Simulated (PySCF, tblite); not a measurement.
# propiolamide (C₃H₃NO): isotopologues and vibrational averages

How do isotopes change the rotational constants and shieldings of propiolamide (C₃H₃NO) (`C#CC(N)=O`)?

Programs: PySCF 2.14.0 with density-fitted response routines of our own, and tblite 0.8.0. All values are computed, except where a source is named. Atoms count from 0 throughout.

**What is known from experiment.**

The rotational constants of gaseous propiolamide in its ground vibrational state, for the main isotopologue, are A = 11417.92091 ± 0.00011 MHz, B = 4135.477101 ± 0.000040 MHz and C = 3032.592907 ± 0.000035 MHz (1σ), from Fourier-transform microwave and millimetre-wave spectra fitted in Watson's A-reduction, Iʳ representation [1]. Millimetre-wave spectra fitted in the same way give A = 11306.86167, B = 4153.949250 and C = 3036.029785 MHz with one quantum in the lowest in-plane bend, and A = 11537.98892, B = 4146.28849 and C = 3041.801213 MHz with one quantum in the out-of-plane bend [1]. The in-plane bend thus lowers A by 111.06 MHz and the out-of-plane bend raises it by 120.07 MHz, while both raise B and C. To first order, each mode's zero-point motion shifts the ground-state constants from their equilibrium values by half the change that one quantum brings, so the contributions of these two bends to A nearly cancel, whereas those to B and C add up. The remaining modes contribute as well.

The ¹⁴N quadrupole coupling constants in the ground state, from hyperfine structure resolved in a supersonic jet, are χaa = 1.8157 ± 0.0022 MHz and χbb − χcc = 6.0012 ± 0.0044 MHz (1σ) [1]. They refer to the principal inertial axes, into which a computed field-gradient tensor must be rotated. The relative intensities of rotational satellite lines place the in-plane bend (A′) at about 170 cm⁻¹ and the NH₂ inversion (A″) at about 300 cm⁻¹, both as rough estimates [1]. The inversion is a large-amplitude motion, for which a harmonic frequency can be a poor guide. Earlier Stark-modulation microwave work, quoted in [1], found the molecule essentially planar, with dipole components of magnitude |μa| = 1.08 ± 0.02 D and |μb| = 3.51 ± 0.02 D; the dipole therefore lies mostly along the b axis.

Sources

[1] "Rotational spectroscopic study and astronomical search for propiolamide in Sgr B2(N)" (2021, arXiv:2102.04912)

The runs below aren't set against these values.

## 1. The starting structure

8 atoms, charge 0, multiplicity 1; geometry from: force field or distance geometry start.

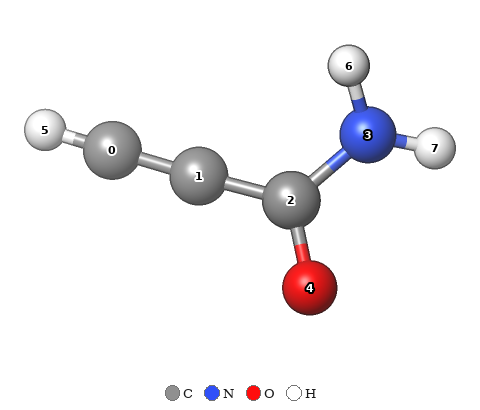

The starting geometry (carbon grey, nitrogen blue, oxygen red, hydrogen white), atoms numbered.

## 2. GFN2-xTB relaxation, lowest of a short conformer search

The job: settings as JSON, then the geometry in Å.

```
{"job": {"xc": "GFN2-xTB", "basis": "xTB", "kind": "relax"}, "charge": 0, "multiplicity": 1}
C      2.163100    -0.055000     0.159800
C      0.919900     0.249700     0.030200
C     -0.422400     0.535000    -0.035400
N     -1.449800    -0.448200    -0.159700
O     -0.758800     1.766100    -0.050200
H      3.136400    -0.300700     0.229200
H     -1.228000    -1.375400     0.365900
H     -2.324100    -0.333900    -0.638000
```

Started as:

```
> OMP_NUM_THREADS=1 python ens_run.py task.json out
```

One launch serves the whole session.

Output:

```text
step      E/eV     max force
  0    -403.17625    8.990
  1    -401.44127   33.272
  2    -403.84590    4.382
  3    -403.92511    3.521
  4    -404.06672    0.885
  5    -404.11527    0.798
  6    -404.14797    0.964
  7    -404.18713    0.506
  8    -404.20252    0.438
  9    -404.22753    0.691
 10    -404.24362    0.610
 11    -404.25565    0.329
 12    -404.26491    0.300
 13    -404.27144    0.265
 14    -404.27725    0.295
 15    -404.28290    0.219
 16    -404.28902    0.267
 17    -404.29394    0.242
 18    -404.29782    0.218
 19    -404.30186    0.201
 20    -404.30647    0.278
 21    -404.31103    0.249
 22    -404.31451    0.160
 23    -404.31632    0.192
 24    -404.31775    0.133
 25    -404.31859    0.093
 26    -404.31910    0.051
 27    -404.31933    0.042
 28    -404.31965    0.054
 29    -404.31981    0.047
 30    -404.31994    0.037
 31    -404.32006    0.040
 32    -404.32021    0.051
 33    -404.32033    0.043
 34    -404.32041    0.029
 35    -404.32048    0.024
 36    -404.32057    0.038
 37    -404.32070    0.057
 38    -404.32081    0.051
 39    -404.32085    0.027
 40    -404.32087    0.008
 41    -404.32087    0.008
 42    -404.32088    0.016
 43    -404.32089    0.021
 44    -404.32091    0.016
 45    -404.32091    0.008
 46    -404.32092    0.005
 47    -404.32092    0.009
 48    -404.32092    0.008
 49    -404.32093    0.009
 50    -404.32094    0.011
 51    -404.32095    0.010
 52    -404.32095    0.010
 53    -404.32096    0.006
 54    -404.32096    0.005
 55    -404.32096    0.005
 56    -404.32096    0.005
 57    -404.32096    0.006
 58    -404.32096    0.003
```

The energy fell by 1.145 eV, and the atoms moved 0.24 Å (root mean square).

## 3. Tight optimisation and Hessian

The job: settings as JSON, then the geometry in Å.

```
{"job": {"xc": "B3LYP", "basis": "pcSseg-1", "grid": 2, "temperatures": [100, 250], "kind": "geom"}, "charge": 0, "multiplicity": 1}
C      2.062502    -0.081514     0.200075
C      0.901212     0.183754     0.060421
C     -0.476633     0.598598    -0.113732
N     -1.347010    -0.442008    -0.106257
O     -0.809859     1.752512    -0.250834
H      3.075820    -0.330205     0.323299
H     -1.041032    -1.391276     0.009824
H     -2.328771    -0.252212    -0.221057
```

Output:

```text
step   0  E = -6694.5537647 eV  max force = 0.70985
step   1  E = -6694.5703496 eV  max force = 0.15296
step   2  E = -6694.5710580 eV  max force = 0.03281
step   3  E = -6694.5711488 eV  max force = 0.01501
step   4  E = -6694.5711639 eV  max force = 0.00383
step   5  E = -6694.5711644 eV  max force = 0.00027
step   6  E = -6694.5711644 eV  max force = 0.00027
step   7  E = -6694.5711644 eV  max force = 0.00008
harmonic wavenumbers (cm-1): 186.3 214.4 253.3 490.8 565.4 599.0 716.3 750.7 766.3 794.6 1085.9 1331.5 1593.4 1761.0 2209.7 3459.8 3556.6 3693.3
```

Run time: 3 min. Hardware: 1 thread of Intel Xeon 6985P-C at 2.30GHz, shared host; peak memory 0.54 GiB.

## 4. Displacements along the modes, parent

The job: settings as JSON, then the geometry in Å.

```
{"job": {"xc": "B3LYP", "basis": "pcSseg-1", "grid": 2, "temperatures": [100, 250], "kind": "vib", "mass_numbers": [12, 12, 12, 14, 16, 1, 1, 1]}, "charge": 0, "multiplicity": 1}
C      2.076615    -0.084055     0.201667
C      0.913797     0.185689     0.061811
C     -0.481916     0.590730    -0.113480
N     -1.364666    -0.447675    -0.107361
O     -0.805899     1.755529    -0.250898
H      3.109619    -0.316418     0.325305
H     -1.063291    -1.404143     0.008600
H     -2.348030    -0.242007    -0.223904
```

Output:

```text
mode    cm-1    km/mol   phi_rrr   E(+)/cm-1  E(-)/cm-1
  1    186.32     8.53       8.8      35.47      34.86
  2    214.45   229.10      -5.0     132.34     132.80
  3    253.29     0.96       0.4      47.86      47.85
  4    490.77     3.42      -7.6      88.40      88.98
  5    565.45     3.80      -0.8     110.74     110.71
  6    598.97    10.31      -8.5     107.51     108.13
  7    716.30    39.15      -8.2     135.61     136.25
  8    750.66    25.67      -0.2     140.40     140.50
  9    766.34    28.71      -0.1     138.00     138.00
 10    794.57    20.59     120.8     147.62     138.91
 11   1085.88     2.36    -104.3     192.36     199.85
 12   1331.52   228.55    -159.8     234.07     245.60
 13   1593.37   126.91     144.4     292.46     282.05
 14   1760.97   382.27     490.5     335.43     300.15
 15   2209.68    36.82    -484.9     380.94     415.82
 16   3459.83    63.02   -1871.5     560.73     695.03
 17   3556.56    71.28   -1607.5     585.81     701.33
 18   3693.27    61.86    -325.2     656.81     680.16
```

Wall time 3 min (1 thread of Intel Xeon 6985P-C at 2.30GHz, shared host); peak memory 0.54 GiB.

## 5. Displacements along the modes, 17O at atom 4

The job: settings as JSON, then the geometry in Å.

```
{"job": {"xc": "B3LYP", "basis": "pcSseg-1", "grid": 2, "temperatures": [100, 250], "kind": "vib", "mass_numbers": [12, 12, 12, 14, 17, 1, 1, 1]}, "charge": 0, "multiplicity": 1}
C      2.076615    -0.084055     0.201667
C      0.913797     0.185689     0.061811
C     -0.481916     0.590730    -0.113480
N     -1.364666    -0.447675    -0.107361
O     -0.805899     1.755529    -0.250898
H      3.109619    -0.316418     0.325305
H     -1.063291    -1.404143     0.008600
H     -2.348030    -0.242007    -0.223904
```

Output:

```text
mode    cm-1    km/mol   phi_rrr   E(+)/cm-1  E(-)/cm-1
  1    185.31     8.39       8.4      35.27      34.69
  2    214.39   229.36       5.0     132.71     132.26
  3    253.02     1.01      -0.4      47.82      47.83
  4    486.88     3.50      -8.3      87.67      88.31
  5    565.32     3.80       0.8     110.72     110.76
  6    594.93     9.71       7.2     107.37     106.83
  7    716.29    39.17      -8.1     135.61     136.25
  8    750.61    24.59      -0.2     140.27     140.37
  9    764.41    29.37      -0.1     137.66     137.66
 10    792.07    20.13     120.3     147.14     138.46
 11   1079.75     2.32    -101.8     191.38     198.69
 12   1330.95   227.43    -158.9     234.00     245.46
 13   1592.40   122.02     141.3     292.17     281.98
 14   1744.84   381.85     463.7     331.51     298.16
 15   2209.67    36.88    -484.9     380.94     415.82
 16   3459.83    63.02   -1871.5     560.73     695.03
 17   3556.56    71.29   -1607.5     585.81     701.33
 18   3693.27    61.88    -325.2     656.81     680.16
```

Run time: 3 min. Hardware: 1 thread of Intel Xeon 6985P-C at 2.30GHz, shared host; peak memory 0.54 GiB.

## 6. Displacements along the modes, 13C at atom 1

The job: settings as JSON, then the geometry in Å.

```
{"job": {"xc": "B3LYP", "basis": "pcSseg-1", "grid": 2, "temperatures": [100, 250], "kind": "vib", "mass_numbers": [12, 13, 12, 14, 16, 1, 1, 1]}, "charge": 0, "multiplicity": 1}
C      2.076615    -0.084055     0.201667
C      0.913797     0.185689     0.061811
C     -0.481916     0.590730    -0.113480
N     -1.364666    -0.447675    -0.107361
O     -0.805899     1.755529    -0.250898
H      3.109619    -0.316418     0.325305
H     -1.063291    -1.404143     0.008600
H     -2.348030    -0.242007    -0.223904
```

Output:

```text
mode    cm-1    km/mol   phi_rrr   E(+)/cm-1  E(-)/cm-1
  1    185.23     8.36       8.7      35.28      34.68
  2    214.25   227.99       4.9     130.79     130.34
  3    248.31     2.07      -0.3      47.10      47.11
  4    487.20     2.97      -5.7      87.82      88.27
  5    563.76     3.87       0.8     110.50     110.54
  6    586.73     9.96       9.9     105.97     105.25
  7    715.45    39.90      -7.2     135.67     136.24
  8    748.86    18.81      -0.2     139.36     139.47
  9    764.14    35.38       0.1     137.69     137.67
 10    791.20    20.88    -119.8     138.34     146.98
 11   1085.57     2.36    -104.7     192.29     199.82
 12   1331.45   228.55    -160.0     234.05     245.59
 13   1593.37   126.88    -144.4     282.05     292.45
 14   1760.91   382.13    -490.5     300.14     335.42
 15   2159.46    34.02    -477.1     372.16     406.48
 16   3458.31    64.10   -1879.3     560.21     695.07
 17   3556.56    71.27   -1607.5     585.81     701.33
 18   3693.27    61.86    -325.2     656.81     680.16
```

Run time: 3 min. Hardware: 1 thread of Intel Xeon 6985P-C at 2.30GHz, shared host; peak memory 0.54 GiB.

## 7. Displacements along the modes, 2H at atom 5, 2H at atom 6, 2H at atom 7

The job: settings as JSON, then the geometry in Å.

```
{"job": {"xc": "B3LYP", "basis": "pcSseg-1", "grid": 2, "temperatures": [100, 250], "kind": "vib", "mass_numbers": [12, 12, 12, 14, 16, 2, 2, 2]}, "charge": 0, "multiplicity": 1}
C      2.076615    -0.084055     0.201667
C      0.913797     0.185689     0.061811
C     -0.481916     0.590730    -0.113480
N     -1.364666    -0.447675    -0.107361
O     -0.805899     1.755529    -0.250898
H      3.109619    -0.316418     0.325305
H     -1.063291    -1.404143     0.008600
H     -2.348030    -0.242007    -0.223904
```

Output:

```text
mode    cm-1    km/mol   phi_rrr   E(+)/cm-1  E(-)/cm-1
  1    164.55   120.42      -4.1      80.10      80.44
  2    171.22     7.63      -7.9      31.88      32.42
  3    230.75     0.00      -0.2      43.27      43.28
  4    417.81     2.46      -0.5      78.89      78.85
  5    436.64     3.13       7.2      79.31      78.75
  6    544.86    26.33      11.3     100.66      99.87
  7    594.12    20.16      -0.3     108.81     108.88
  8    603.41     3.32     -10.5     108.28     109.05
  9    721.70    12.02     -88.6     126.87     133.26
 10    759.49    22.01      -0.1     136.73     136.73
 11    930.83     1.68      83.0     170.69     164.72
 12   1137.97    22.82     -39.0     203.59     206.38
 13   1369.42   313.35     192.6     253.68     239.81
 14   1753.29   355.68    -522.3     297.69     335.25
 15   2049.00    61.03     386.3     383.16     355.37
 16   2568.63    65.40     957.4     498.44     429.59
 17   2708.19    12.65     621.2     511.43     466.80
 18   2738.11    37.90    -142.6     489.70     499.95
```

Wall time 3 min (1 thread of Intel Xeon 6985P-C at 2.30GHz, shared host); peak memory 0.54 GiB.

## 8. Displacements along the modes, 2H at atom 6

The job: settings as JSON, then the geometry in Å.

```
{"job": {"xc": "B3LYP", "basis": "pcSseg-1", "grid": 2, "temperatures": [100, 250], "kind": "vib", "mass_numbers": [12, 12, 12, 14, 16, 1, 2, 1]}, "charge": 0, "multiplicity": 1}
C      2.076615    -0.084055     0.201667
C      0.913797     0.185689     0.061811
C     -0.481916     0.590730    -0.113480
N     -1.364666    -0.447675    -0.107361
O     -0.805899     1.755529    -0.250898
H      3.109619    -0.316418     0.325305
H     -1.063291    -1.404143     0.008600
H     -2.348030    -0.242007    -0.223904
```

Output:

```text
mode    cm-1    km/mol   phi_rrr   E(+)/cm-1  E(-)/cm-1
  1    174.47   133.32       4.4      92.35      91.96
  2    182.42     7.92      -8.8      34.12      34.73
  3    251.34     4.20      -0.7      47.13      47.15
  4    464.71     2.83      -2.3      83.96      84.17
  5    525.50    36.73       0.3     107.71     107.76
  6    591.83    11.20     -12.4     106.07     106.98
  7    716.27    39.10       8.3     136.28     135.63
  8    750.46    19.41      -0.2     139.83     139.93
  9    760.73    43.28      -0.1     137.02     137.04
 10    784.48    19.01     109.3     145.39     137.51
 11    933.33     0.93      82.8     171.16     165.21
 12   1330.37   205.09    -147.1     234.31     244.93
 13   1442.01   137.93     132.6     264.89     255.36
 14   1759.45   374.10     498.4     335.45     299.61
 15   2209.67    36.51     485.0     415.82     380.94
 16   2655.49    45.79    1434.8     533.19     430.16
 17   3459.83    62.86    1871.6     695.04     560.73
 18   3621.79    74.96    2309.7     741.78     576.12
```

Wall time 3 min (1 thread of Intel Xeon 6985P-C at 2.30GHz, shared host); peak memory 0.54 GiB.

## 9. Vibrational averages by isotopologue

The job: settings as JSON, then the geometry in Å.

```
{"job": {"xc": "B3LYP", "basis": "pcSseg-1", "grid": 2, "temperatures": [100, 250], "kind": "iso"}, "charge": 0, "multiplicity": 1}
C      2.076615    -0.084055     0.201667
C      0.913797     0.185689     0.061811
C     -0.481916     0.590730    -0.113480
N     -1.364666    -0.447675    -0.107361
O     -0.805899     1.755529    -0.250898
H      3.109619    -0.316418     0.325305
H     -1.063291    -1.404143     0.008600
H     -2.348030    -0.242007    -0.223904
```

Output:

```text
parent
  Be/MHz 11395.158 4131.34 3032.06
  B0/MHz 11331.325 4121.021 3019.497
  ZPE/cm-1 12014.1
  <sigma>(0 K)/ppm 100.366 97.827 21.579 130.708 -144.334 28.641 26.196 26.532
17O at atom 4
  Be/MHz 11070.038 4093.606 2988.489
  B0/MHz 11008.438 4083.539 2976.162
  ZPE/cm-1 11995.3
  <sigma>(0 K)/ppm 100.371 97.827 21.599 130.719 -144.226 28.642 26.196 26.532
13C at atom 1
  Be/MHz 11395.091 4099.642 3014.946
  B0/MHz 11331.023 4089.336 3002.456
  ZPE/cm-1 11972.0
  <sigma>(0 K)/ppm 100.407 97.853 21.581 130.711 -144.361 28.642 26.196 26.532
2H at atom 5, 2H at atom 6, 2H at atom 7
  Be/MHz 10240.087 3661.807 2697.275
  B0/MHz 10197.899 3654.12 2688.538
  ZPE/cm-1 9950.0
  <sigma>(0 K)/ppm 100.868 98.365 22.040 132.323 -140.981 28.801 26.283 26.648
2H at atom 6
  Be/MHz 10469.044 4118.165 2955.552
  B0/MHz 10420.76 4108.216 2944.495
  ZPE/cm-1 11307.1
  <sigma>(0 K)/ppm 100.422 97.846 21.890 131.559 -142.119 28.646 26.275 26.540
```

Rotational constants (MHz) at equilibrium and in the ground state:

| isotopologue | Be | B0 | zero-point change (cm⁻¹) |
| --- | --- | --- | --- |
| parent | 11395.2, 4131.3, 3032.1 | 11331.3, 4121.0, 3019.5 | 0.0 |
| 17O at atom 4 | 11070.0, 4093.6, 2988.5 | 11008.4, 4083.5, 2976.2 | -18.8 |
| 13C at atom 1 | 11395.1, 4099.6, 3014.9 | 11331.0, 4089.3, 3002.5 | -42.1 |
| 2H at atom 5, 2H at atom 6, 2H at atom 7 | 10240.1, 3661.8, 2697.3 | 10197.9, 3654.1, 2688.5 | -2064.1 |
| 2H at atom 6 | 10469.0, 4118.2, 2955.6 | 10420.8, 4108.2, 2944.5 | -707.0 |

Shieldings of the first species (ppm): at equilibrium, the vibrational parts at 0 K, and the averages:

| atom | equilibrium | anharmonic | harmonic | 0 K | 100 K | 250 K |
| --- | --- | --- | --- | --- | --- | --- |
| C0 | 104.36 | 0.22 | -4.22 | 100.37 | 100.25 | 99.31 |
| C1 | 101.50 | -0.14 | -3.53 | 97.83 | 97.79 | 97.46 |
| C2 | 25.54 | -1.26 | -2.70 | 21.58 | 21.38 | 19.88 |
| N3 | 138.91 | 1.08 | -9.28 | 130.71 | 130.59 | 129.78 |
| O4 | -119.26 | -6.13 | -18.94 | -144.33 | -145.55 | -154.84 |
| H5 | 29.31 | 0.20 | -0.87 | 28.64 | 28.64 | 28.59 |
| H6 | 26.53 | 0.39 | -0.73 | 26.20 | 26.21 | 26.32 |
| H7 | 27.01 | 0.27 | -0.74 | 26.53 | 26.54 | 26.60 |

Isotope effects on the shieldings at 0 K (ppb; positive means more shielded):

| atom | 17O at atom 4 | 13C at atom 1 | 2H at atom 5, 2H at atom 6, 2H at atom 7 | 2H at atom 6 |
| --- | --- | --- | --- | --- |
| C0 | 5 | 41 | 502 | 56 |
| C1 | 0 | 26 | 538 | 19 |
| C2 | 20 | 2 | 461 | 311 |
| N3 | 10 | 3 | 1614 | 851 |
| O4 | 109 | -27 | 3353 | 2215 |
| H5 | 0 | 1 | 160 | 5 |
| H6 | 0 | 1 | 87 | 79 |
| H7 | 1 | 0 | 116 | 9 |

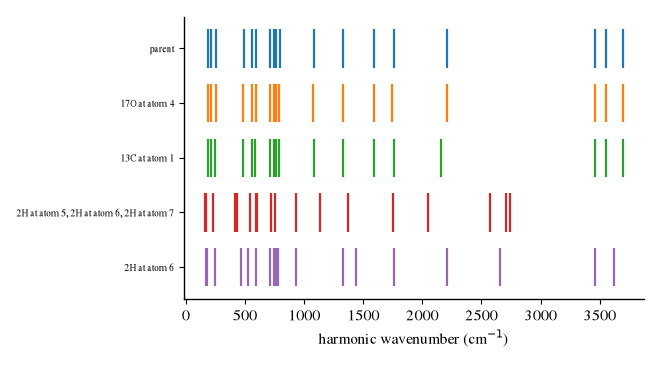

Harmonic wavenumbers of each isotopologue.

## 10. Outcome

```
                  quantity                        value
               point group                           Cs
   B0 of the first species  11331.3, 4121.0, 3019.5 MHz
         zero-point energy                   12014 cm⁻¹
zero-point change of σ(O4)                   -25.07 ppm
```

Zero-point motion changes the shielding of O4 most, by -25.07 ppm. The largest secondary isotope effect is 3353 ppb on O4, 3 bonds from the change (2H at atom 5, 2H at atom 6, 2H at atom 7). The job flags a low mode; perturbation theory is less sure for low modes. Internal rotors are held in one well.
